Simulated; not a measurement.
**Al_H in AlH3 (Fd-3m), charge +2**

Aim: the structure, spin and electronic states of Al_H in AlH3 (Fd-3m) with charge +2. The model is a cell of 128 host atoms with 1 H taken out and 1 Al put in.

Program: an electronic-structure code. Level of theory: plane-wave PAW DFT, LDA; relaxation and single points of a defect supercell at fixed charge in a uniform background. Results are calculated unless marked as measured.

### Step 1. Set-up

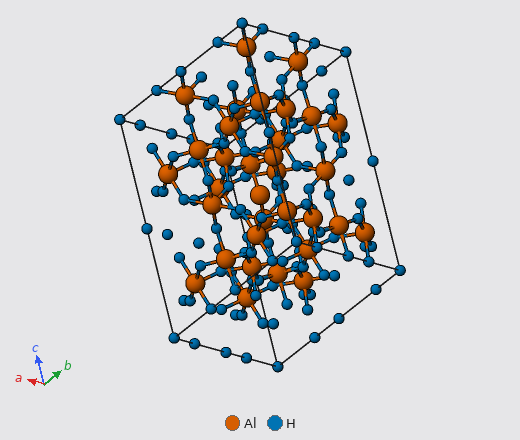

The cell as given, slightly off an axis (aluminium orange, hydrogen blue). Bonds to atoms that aren't drawn are left out. Some periodic images of atoms are drawn too.

The cell holds 128 atoms: 33 Al and 95 H. Cell: a = 12.656 Å, b = 12.656 Å, c = 12.656 Å, α = 60.0°, β = 60.0°, γ = 60.0°. It derives from AlH3 (space group Fd-3m). Nearest the centre at fractional (0.349, 0.349, 0.651): Al22 at 0.00 Å, Al19 at 1.71 Å, Al20 at 1.71 Å, H13 at 2.33 Å, H15 at 2.33 Å, H32 at 2.33 Å, H30 at 2.33 Å, H25 at 2.50 Å. The cell carries charge +2.

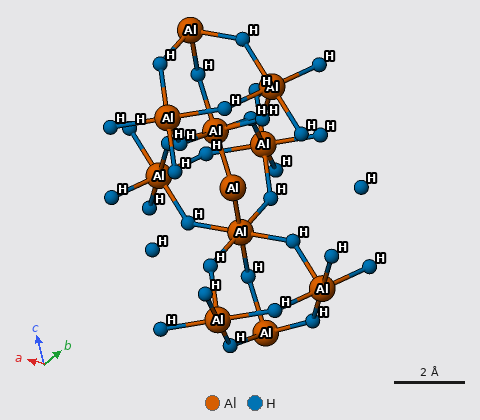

The atoms within 5 Å of the centre. Bonds to atoms that aren't drawn are left out.

Known beforehand: the electronic dielectric constant, 3.71, and the static one, 7.72, computed on the host (DFPT, LDA).

The cell's shortest repeat is 12.7 Å.

### Step 2. Relaxation, LDA

Each atom starts 0.03 Å or so off its site in a random direction: a symmetric start keeps its symmetry, and would miss off-centre moves and Jahn–Teller distortions. Forces are taken at the zone centre alone. The cell holds 2 electrons fewer than the neutral one, with a uniform background that keeps it neutral on the whole.

The input, qp2.relax/input.yaml:

```yaml
crystal:
  lattice:
    - [0.0, 4.47456488, 4.47456488]
    - [4.47456488, 0.0, 4.47456488]
    - [4.47456488, 4.47456488, 0.0]
  atoms:
    - { symbol: Al, position: [0.125, 0.625, 0.625] }
    - { symbol: Al, position: [0.625, 0.125, 0.625] }
    - { symbol: Al, position: [0.625, 0.625, 0.125] }
    - { symbol: Al, position: [0.625, 0.625, 0.625] }
    - { symbol: H, position: [0.30253662, 0.30253662, 0.69746338] }
    - { symbol: H, position: [0.69746338, 0.69746338, 0.30253662] }
    - { symbol: H, position: [0.30253662, 0.69746338, 0.30253662] }
    - { symbol: H, position: [0.69746338, 0.30253662, 0.69746338] }
    - { symbol: H, position: [0.69746338, 0.30253662, 0.30253662] }
    - { symbol: H, position: [0.30253662, 0.69746338, 0.69746338] }
    - { symbol: H, position: [0.94746338, 0.94746338, 0.55253662] }
    - { symbol: H, position: [0.55253662, 0.55253662, 0.94746338] }
    - { symbol: H, position: [0.94746338, 0.55253662, 0.94746338] }
    - { symbol: H, position: [0.55253662, 0.94746338, 0.55253662] }
    - { symbol: H, position: [0.55253662, 0.94746338, 0.94746338] }
    - { symbol: H, position: [0.94746338, 0.55253662, 0.55253662] }
  supercell: [2, 2, 2]
  defects: [{ substitution: { at: 21, symbol: Al } }]
total_charge: 2
basis:
  ecutwfc: 420
  xc_grid: 2
hamiltonian:
  xc: lda
kpoints:
  mp_grid: { grid: [1, 1, 1] }
scf:
  occupations: { method: fixed }
  max_iter: 60
output:
  forces: true
  charged_corrections: { epsilon: 3.71, static_epsilon: 7.72 }
relax:
  f_tol: 0.02
  max_steps: 80
  random_displacement: { amplitude: 0.03, seed: 451 }
checkpoint:
  write: "../qp2.relax.run"
  compress: false
  write_wavefunctions: true
  write_every: 100000
```

Command:

```
$ dft run input.yaml --threads 4 --pin off --max-ram 6594MiB --backend cpu --events-out ev --progress --plain --runs-dir out
```

Numbers of over 12 decimals in the logs are rounded to 6 here.

The program printed:

```text
[... repeated set-up lines and file paths are left out, and long positions are rounded to six places ...]
Engine: dft, aarch64-unknown-linux-gnu
Pseudopotentials: kind: paw
Pseudopotential: Al, paw, valence charge 3, recommended cutoff 420 eV (normal), Al.paw
Pseudopotential: H, paw, valence charge 1, recommended cutoff 420 eV (normal), H.paw
Functional definition: SPW92
  exchange = slater_x
  correlation = pw_c
Crystal: 128 atoms, lattice volume = 1433.417 Å³
Basis set: ecut = 420 eV, 27941 PW (Γ), exchange–correlation on 180×180×180 points (8 copies of the dense FFT grid, shifted against one another)
Bands: 224, of which v1, the nominal top of the filled ones, is band 96 counted from 1 (95 counted from 0)
Symmetry: 1 space group operations
k-points: 1
Non-local potential: Al, projectors of the file, l = 0: 2, l = 1: 2, l = 2: 1
Non-local potential: H, projectors of the file, l = 0: 2, l = 1: 1
PAW form: soft (Blöchl's): semilocal exchange-correlation on the pseudo side does not see the compensation charge
PAW frozen core: Al, regenerated for the run's functional, and the local potential with it (the file was generated under x = pbe(κ = 0.804, μ = 0.219515), c = pbe(β = 0.066725))
PAW one-centre angular grid: Al, 110 points (default); XC on 64 Gauss nodes
PAW one-centre angular grid: H, 110 points (default); XC on 64 Gauss nodes
Initial density: superposition of atomic densities (neutral atoms scaled as one to the charged cell's electrons: chi_scale 0, normalization atom), corrected by the library's trained network
Initial wavefunctions: pseudopotential atomic-orbital guess
Functional: x = slater, c = lda
SCF iter   1: F=—  HF=-18396.832821 eV  |F-HF|=—  |Δ(HF+E_count)|=         —  Δρ=1.10e-2  dr2=3.38e0  ethr=1.77e-3  ⟨swp⟩=5.0  Hψ=736  notcnv=0  defer=124
preconditioner: auto → Resta (q_TF=auto, 1.952 Å⁻¹)  ε∞=2.6  [insulator: Δε(μ)=0.988 eV  Ē_g=10.828 eV  n_scr=168 (ndim 8)  ℏωp=13.6 eV  f_vac=0.141  ε∞_Penn≈2.6  vacuum switching on, ρ_ref=8.5e-3 e/Å³]
SCF iter   2: F=—  HF=-18395.902317 eV  |F-HF|=—  |Δ(HF+E_count)|=   9.31e-1  Δρ=5.42e-3  dr2=3.79e-1  ethr=1.76e-3  ⟨swp⟩=3.0  Hψ=237  notcnv=0  defer=126
SCF iter   3: F=—  HF=-18395.804395 eV  |F-HF|=—  |Δ(HF+E_count)|=   9.79e-2  Δρ=1.37e-3  dr2=4.22e-2  ethr=1.97e-4  ⟨swp⟩=2.0  Hψ=198  notcnv=0  defer=126
SCF iter   4: F=—  HF=-18395.796175 eV  |F-HF|=—  |Δ(HF+E_count)|=   8.22e-3  Δρ=3.56e-4  dr2=2.45e-3  ethr=2.20e-5  ⟨swp⟩=3.0  Hψ=164  notcnv=0  defer=126
SCF iter   5: F=—  HF=-18395.796866 eV  |F-HF|=—  |Δ(HF+E_count)|=   6.91e-4  Δρ=1.15e-4  dr2=6.25e-4  ethr=1.27e-6  ⟨swp⟩=3.0  Hψ=322  notcnv=0  defer=126
SCF iter   6: F=—  HF=-18395.796799 eV  |F-HF|=—  |Δ(HF+E_count)|=   6.74e-5  Δρ=3.87e-5  dr2=5.71e-5  ethr=3.26e-7  ⟨swp⟩=2.0  Hψ=165  notcnv=0  defer=126
SCF iter   7: F=-18395.796804 eV  HF=-18395.796803 eV  |F-HF|=1.01e-6  |Δ(HF+E_count)|=   3.67e-6  Δρ=1.18e-5  dr2=3.70e-6  ethr=5.21e-9  ⟨swp⟩=4.0  Hψ=516  notcnv=0
SCF 1 converged in 7 iterations: F = -18395.796804 eV  dr2 = 3.70e-6
  greatest PAW one-centre occupation: 0.738 electrons in one spin orbital (limit 2), on the Al atom at site 21 (counted from 0), in its partial waves of l = 0
relax step   1: F+E_penalty+E_count = -18395.79680362 eV  Δ(F+E_penalty+E_count) = +0.000e0 eV  max|allowed force component| = 1.427e1 eV/Å  Δτ_max = 0.0000 Å  (7 SCF iters, dr2 threshold 1.00e-5 eV, accepted)
[... the SCF cycles and remarks between the steps are left out from here to the last step ...]
relax step   2: F+E_penalty+E_count = -18402.82695946 eV  Δ(F+E_penalty+E_count) = -7.030e0 eV  max|allowed force component| = 7.244e0 eV/Å  Δτ_max = 0.1949 Å  (5 SCF iters, dr2 threshold 1.00e-4 eV, accepted)
relax step   3: F+E_penalty+E_count = -18405.63645158 eV  Δ(F+E_penalty+E_count) = -2.809e0 eV  max|allowed force component| = 4.027e0 eV/Å  Δτ_max = 0.1948 Å  (5 SCF iters, dr2 threshold 1.00e-4 eV, accepted)
relax step   4: F+E_penalty+E_count = -18406.79432851 eV  Δ(F+E_penalty+E_count) = -1.158e0 eV  max|allowed force component| = 2.721e0 eV/Å  Δτ_max = 0.1948 Å  (5 SCF iters, dr2 threshold 1.00e-4 eV, accepted)
relax step   5: F+E_penalty+E_count = -18407.45279455 eV  Δ(F+E_penalty+E_count) = -6.585e-1 eV  max|allowed force component| = 1.888e0 eV/Å  Δτ_max = 0.1949 Å  (5 SCF iters, dr2 threshold 1.00e-4 eV, accepted)
relax step   6: F+E_penalty+E_count = -18407.87147058 eV  Δ(F+E_penalty+E_count) = -4.187e-1 eV  max|allowed force component| = 1.337e0 eV/Å  Δτ_max = 0.1989 Å  (5 SCF iters, dr2 threshold 1.00e-4 eV, accepted)
relax step   7: F+E_penalty+E_count = -18408.14004001 eV  Δ(F+E_penalty+E_count) = -2.686e-1 eV  max|allowed force component| = 1.102e0 eV/Å  Δτ_max = 0.2000 Å  (5 SCF iters, dr2 threshold 1.00e-4 eV, accepted)
relax step   8: F+E_penalty+E_count = -18408.35346685 eV  Δ(F+E_penalty+E_count) = -2.134e-1 eV  max|allowed force component| = 7.287e-1 eV/Å  Δτ_max = 0.1949 Å  (4 SCF iters, dr2 threshold 1.00e-4 eV, accepted)
relax step   9: F+E_penalty+E_count = -18408.49761317 eV  Δ(F+E_penalty+E_count) = -1.441e-1 eV  max|allowed force component| = 5.783e-1 eV/Å  Δτ_max = 0.2000 Å  (5 SCF iters, dr2 threshold 1.00e-4 eV, accepted)
relax step  10: F+E_penalty+E_count = -18408.63101929 eV  Δ(F+E_penalty+E_count) = -1.334e-1 eV  max|allowed force component| = 3.391e-1 eV/Å  Δτ_max = 0.1947 Å  (4 SCF iters, dr2 threshold 1.00e-4 eV, accepted)
relax step  11: F+E_penalty+E_count = -18408.75533061 eV  Δ(F+E_penalty+E_count) = -1.243e-1 eV  max|allowed force component| = 3.027e-1 eV/Å  Δτ_max = 0.1952 Å  (4 SCF iters, dr2 threshold 3.95e-5 eV, accepted)
relax step  12: F+E_penalty+E_count = -18408.87621604 eV  Δ(F+E_penalty+E_count) = -1.209e-1 eV  max|allowed force component| = 2.545e-1 eV/Å  Δτ_max = 0.1953 Å  (4 SCF iters, dr2 threshold 3.15e-5 eV, accepted)
relax step  13: F+E_penalty+E_count = -18408.96172384 eV  Δ(F+E_penalty+E_count) = -8.551e-2 eV  max|allowed force component| = 1.275e-1 eV/Å  Δτ_max = 0.2000 Å  (4 SCF iters, dr2 threshold 4.58e-5 eV, accepted)
relax step  14: F+E_penalty+E_count = -18408.95054634 eV  Δ(F+E_penalty+E_count) = +1.118e-2 eV  max|allowed force component| = 3.737e-1 eV/Å  Δτ_max = 0.2000 Å  (5 SCF iters, dr2 threshold 4.08e-6 eV, rejected (line search))
relax step  15: F+E_penalty+E_count = -18408.98079968 eV  Δ(F+E_penalty+E_count) = -1.908e-2 eV  max|allowed force component| = 4.613e-2 eV/Å  Δτ_max = 0.1000 Å  (6 SCF iters, accepted)
relax step  16: F+E_penalty+E_count = -18408.98979105 eV  Δ(F+E_penalty+E_count) = -8.991e-3 eV  max|allowed force component| = 5.151e-2 eV/Å  Δτ_max = 0.1000 Å  (6 SCF iters, accepted)
relax step  17: F+E_penalty+E_count = -18409.01043314 eV  Δ(F+E_penalty+E_count) = -2.064e-2 eV  max|allowed force component| = 9.425e-2 eV/Å  Δτ_max = 0.1464 Å  (6 SCF iters, accepted)
relax step  18: F+E_penalty+E_count = -18409.04915073 eV  Δ(F+E_penalty+E_count) = -3.872e-2 eV  max|allowed force component| = 1.503e-1 eV/Å  Δτ_max = 0.1989 Å  (5 SCF iters, dr2 threshold 8.88e-6 eV, accepted)
relax step  19: F+E_penalty+E_count = -18409.09480631 eV  Δ(F+E_penalty+E_count) = -4.566e-2 eV  max|allowed force component| = 1.552e-1 eV/Å  Δτ_max = 0.1924 Å  (5 SCF iters, dr2 threshold 2.26e-5 eV, accepted)
relax step  20: F+E_penalty+E_count = -18409.06905164 eV  Δ(F+E_penalty+E_count) = +2.575e-2 eV  max|allowed force component| = 4.203e-1 eV/Å  Δτ_max = 0.2000 Å  (5 SCF iters, dr2 threshold 2.41e-5 eV, rejected (line search))
relax step  21: F+E_penalty+E_count = -18409.12007083 eV  Δ(F+E_penalty+E_count) = -2.526e-2 eV  max|allowed force component| = 5.919e-2 eV/Å  Δτ_max = 0.1000 Å  (7 SCF iters, accepted)
relax step  22: F+E_penalty+E_count = -18409.12215994 eV  Δ(F+E_penalty+E_count) = -2.089e-3 eV  max|allowed force component| = 1.132e-1 eV/Å  Δτ_max = 0.1000 Å  (6 SCF iters, dr2 threshold 5.09e-7 eV, accepted)
relax step  23: F+E_penalty+E_count = -18409.12763259 eV  Δ(F+E_penalty+E_count) = -5.473e-3 eV  max|allowed force component| = 3.090e-2 eV/Å  Δτ_max = 0.0338 Å  (5 SCF iters, dr2 threshold 1.86e-6 eV, accepted)
relax step  24: F+E_penalty+E_count = -18409.12329664 eV  Δ(F+E_penalty+E_count) = +4.336e-3 eV  max|allowed force component| = 1.023e-1 eV/Å  Δτ_max = 0.1049 Å  (6 SCF iters, rejected (line search))
relax step  25: F+E_penalty+E_count = -18409.12774858 eV  Δ(F+E_penalty+E_count) = -1.160e-4 eV  max|allowed force component| = 4.456e-2 eV/Å  Δτ_max = 0.0210 Å  (6 SCF iters, accepted)
SCF iter   1: F=—  HF=-18409.128781 eV  |F-HF|=—  |Δ(HF+E_count)|=         —  Δρ=3.79e-4  dr2=1.70e-3  ethr=1.02e-5  ⟨swp⟩=5.0  Hψ=382  notcnv=0  defer=126
SCF iter   2: F=—  HF=-18409.128370 eV  |F-HF|=—  |Δ(HF+E_count)|=   4.11e-4  Δρ=1.89e-4  dr2=3.78e-4  ethr=8.85e-7  ⟨swp⟩=1.0  Hψ=232  notcnv=0  defer=121
SCF iter   3: F=—  HF=-18409.128273 eV  |F-HF|=—  |Δ(HF+E_count)|=   9.67e-5  Δρ=1.35e-5  dr2=3.40e-6  ethr=1.97e-7  ⟨swp⟩=2.0  Hψ=197  notcnv=0  defer=121
SCF iter   4: F=—  HF=-18409.128621 eV  |F-HF|=—  |Δ(HF+E_count)|=   3.48e-4  Δρ=3.16e-6  dr2=2.40e-7  ethr=1.77e-9  ⟨swp⟩=2.0  Hψ=199  notcnv=0  defer=121
SCF iter   5: F=-18409.128622 eV  HF=-18409.128621 eV  |F-HF|=7.91e-9  |Δ(HF+E_count)|=   4.43e-8  Δρ=8.29e-7  dr2=2.49e-8  ethr=5.21e-11  ⟨swp⟩=4.0  Hψ=500  notcnv=0
SCF 26 converged in 5 iterations: F = -18409.128622 eV  dr2 = 2.49e-8
relax step  26: F+E_penalty+E_count = -18409.12862150 eV  Δ(F+E_penalty+E_count) = -8.729e-4 eV  max|allowed force component| = 1.817e-2 eV/Å  Δτ_max = 0.0168 Å  (5 SCF iters, accepted)
NSCF: frozen V_eff on 1 k-points
the band table was solved once a step of the walk had ended and its energy, with any forces and stress, was formed, with the checks that follow a solve (1523 applications of the Hamiltonian). They found nothing against the state; [...]
SCF converged after 5 iterations
Free energy (F): -18409.128622 eV
Harris-Foulkes:  -18409.128621 eV  (|F-HF|=7.91e-9)
Internal energy: -18409.128622 eV  (E = F + TS)
E sigma→0 (E₀):  -18409.128622 eV
Fermi energy:    0.032212 eV
--- Per-component energies (eV) ---
  E_band       = -759.858176
  E_kinetic    = 2076.885748
  E_local      = -3097.875581  (includes V_loc(G=0)·N_el)
  E_nonlocal   = 478.013952
  E_hartree    = 1008.261006
  E_xc         = -2121.940539
  E_vxc        = -2043.640036  (∫ρ·V_xc dr)
  E_paw        = -14673.116387  (= ΣΔE_a)
  E_vpaw       = -189.647306  (= ΣTr[D̂ρ^β])
  E_aug_tail   = -0.117365  (compensation charges beyond the density's cutoff)
  E_ewald      = -2081.078102
  E_core_change = 1.838646  (= ΣΔE_core)
  E_smearing   = -0.000000  (= −TS)
  E_closure    = 0.000000  (closes the sum)
  E_deformation_potential = 15.574308  (in the stress; not in F)
  Σ components = -18409.128622   (vs F -18409.128622, Δ=0.00e0)
--- Forces (eV/Å), atoms counted from 1 ---
  atom   1  Al    -0.00006165     0.00189601     0.00121834
  atom   2  Al    -0.00219538     0.00117928     0.00050698
  [... 10 atoms left out ...]
  atom  13  H     -0.00259622     0.00180345     0.00036715
  [... 1 atom left out ...]
  atom  15  H      0.00031910    -0.00524563    -0.00864672
  [... 3 atoms left out ...]
  atom  19  Al    -0.00216764     0.00696963     0.01816749
  atom  20  Al    -0.00020234    -0.00386468    -0.00286701
  [... 1 atom left out ...]
  atom  22  Al     0.00012646     0.00159037    -0.00482197
  atom  23  H      0.00484265    -0.00020635    -0.00725226
  atom  24  H      0.00241312     0.00068843     0.00137081
  [... 1 atom left out ...]
  atom  26  H      0.00124914     0.00326470     0.00024237
  [... 3 atoms left out ...]
  atom  30  H      0.00061332    -0.00174558    -0.00038088
  [... 1 atom left out ...]
  atom  32  H     -0.00252409    -0.00200560    -0.00111999
  [... 96 atoms left out ...]
  max |Σ_I F_I| component: 4.27e-5 eV/Å
--- Charged-cell corrections in eV (Makov–Payne, q = +2.000 e, ε = 7.720) ---
  F (periodic)     = -18409.128622  (uncorrected; the corrections below are reported, never added to it)
  E_corr1          = +0.955608  (monopole, q²α_M/2εL)
  F Makov-Payne    = -18408.173013  (F + E_corr1; no measured alignment; for a localised charge, not one spread in a band: unchecked)
  no potential alignment in this run, which stands beside a crystal: run the host's input off dft write-host-input, and read the two finished runs by dft place-levels (neither reads a slab, a wire or a sheet, whose cell leaves a vacuum)
--- Band table (eV) ---
  k-point 0: bands = ["-9.3975", "-8.7893", "-8.5518", "-8.5311", [... 216 left out ...] "10.3653", "10.3695", "10.4123", "10.5120"]
--- Relaxed structure (26 steps of the walk, 23 accepted, 0 SCFs on fresh bases) ---
  F+E_penalty+E_count = -18409.12862150 eV   max|allowed force component| = 1.817e-2 eV/Å
  atoms:
    - { symbol: Al, position: [0.061229, 0.312334, 0.320722] }
    - { symbol: Al, position: [0.312156, 0.061412, 0.309536] }
    [... 10 atoms left out ...]
    - { symbol: H, position: [0.475391, 0.288236, 0.474353] }
    [... 1 atom left out ...]
    - { symbol: H, position: [0.285568, 0.464455, 0.493466] }
    [... 3 atoms left out ...]
    - { symbol: Al, position: [0.297075, 0.307261, 0.560217] }
    - { symbol: Al, position: [0.307553, 0.308686, 0.832303] }
    [... 1 atom left out ...]
    - { symbol: Al, position: [0.497071, 0.435693, 0.464506] }
    - { symbol: H, position: [0.137122, 0.338328, 0.633536] }
    - { symbol: H, position: [0.335987, 0.147826, 0.874714] }
    [... 1 atom left out ...]
    - { symbol: H, position: [0.196314, 0.350045, 0.769354] }
    [... 3 atoms left out ...]
    - { symbol: H, position: [0.273986, 0.471876, 0.778640] }
    [... 1 atom left out ...]
    - { symbol: H, position: [0.467020, 0.280447, 0.764606] }
    [... 96 atoms left out ...]
```

It took 2.1 min on 4 threads of Arm Neoverse V2, shared host; peak memory 1.2 GiB; 6.7 min of CPU time.

Relaxation path (22 of 26):

```csv
step,energy less that of the first step (eV),largest force component (eV/Å)
1,0.0000,14.2690
2,-7.0302,7.2435
3,-9.8396,4.0271
5,-11.6560,1.8885
6,-12.0747,1.3374
7,-12.3432,1.1020
8,-12.5567,0.7287
9,-12.7008,0.5783
11,-12.9585,0.3027
12,-13.0794,0.2545
13,-13.1649,0.1275
14,-13.1537,0.3737
15,-13.1840,0.0461
16,-13.1930,0.0515
18,-13.2523,0.1503
19,-13.2980,0.1552
20,-13.2722,0.4203
21,-13.3233,0.0592
22,-13.3254,0.1132
24,-13.3265,0.1023
25,-13.3309,0.0446
26,-13.3318,0.0182
```

Relaxation steps 14, 20, 24 were tried and not accepted.

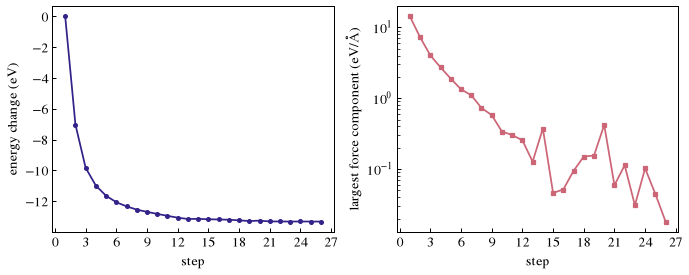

Energy and largest force along the relaxation.

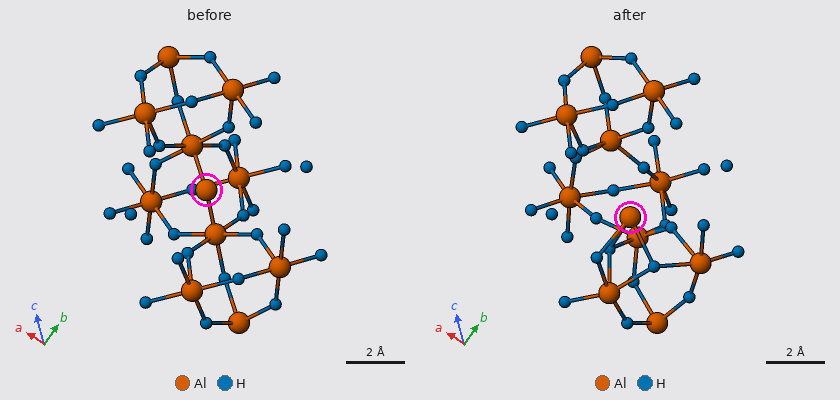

Before and after: the atoms that start within 5 Å of the centre. Al22, which moves most, is ringed if it is among them. Bonds to atoms that aren't drawn are left out.

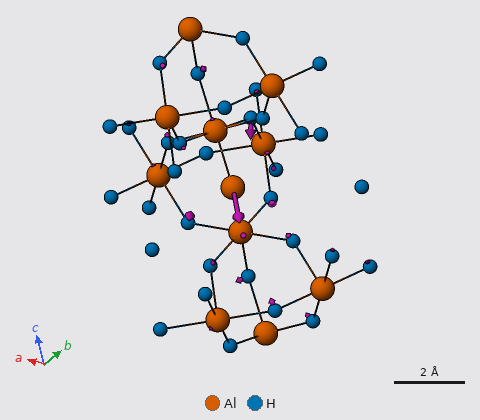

Displacements in the relaxation from the typed sites near the centre, scaled, the mean shift taken out; the longest in the cell stands for 2.31 Å. Bonds to atoms that aren't drawn are left out.

The atoms that moved most (Å, from the sites as typed, ahead of the random displacement, the mean shift of all atoms taken out):

| atom | dx | dy | dz | length |
| --- | --- | --- | --- | --- |
| Al22 | -0.891 | -0.345 | 2.106 | 2.313 |
| H26 | -0.697 | -0.308 | 0.416 | 0.868 |
| H25 | 0.466 | 0.254 | 0.347 | 0.634 |
| H23 | -0.250 | -0.286 | -0.219 | 0.439 |
| H12 | -0.340 | 0.248 | -0.024 | 0.422 |
| H11 | 0.267 | 0.301 | -0.085 | 0.411 |
| H28 | 0.254 | -0.159 | -0.159 | 0.339 |
| H15 | 0.096 | 0.259 | 0.001 | 0.276 |

The largest force component ends at 0.0182 eV/Å, within the tolerance of 0.02 eV/Å. The energy fell by 13.33 eV, counted from the randomly displaced start.

Neighbours of Al22 at the end:

```
atom  distance (Å)
 H11         1.924
 H13         1.954
 H74         1.968
 H15         2.369
 H40         2.588
Al65         2.797
Al34         3.075
 H76         3.091
Al19         3.098
```

[end of part 1 of 2]

[Logs are printed without paths, hosts, clocks, repeated set-up lines and the standing remarks that a program may print on its own settings, such as how far it seeks lower states.]

[Hosts, paths, dates, database ids (printed as entryN), source tags and the programs' standing remarks are cut or masked in the printed files.]

[A defect's name tells the site on which it was built; relaxed atoms can leave that site.]

[For some hosts the program warned that the k-mesh of the response run may be too coarse for force constants and the static dielectric constant; such warnings are not shown here.]
